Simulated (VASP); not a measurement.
# The band structure of YRh

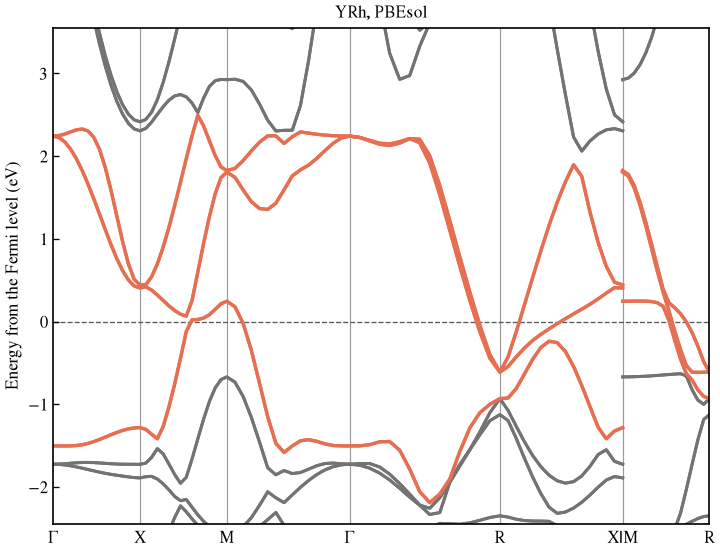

YRh in the cubic space group Pm3̄m, a = 3.407 Å. The plot shows bands calculated in VASP with the PBEsol functional and spin–orbit coupling (10 × 10 × 10 k-points). Zero is the Fermi level.

Three bands cross the Fermi level on these lines, each for both spins, so there is no gap. The lowest of them runs from −2.19 eV between R and Γ (about 47 % of the way from R) to 0.25 eV between M and R (about 20 % of the way from M). Another, higher up, runs from −0.61 eV between R and M (about 13 % of the way from R) to 2.24 eV at Γ.

The run (VASP, SCF and bands, PBEsol, spin-orbit, YRh, 2 atoms, k-mesh 10×10×10, cutoff 400 eV) took 2.1 min on 2 MPI ranks of AMD EPYC 7R43 (Zen 3), shared host.
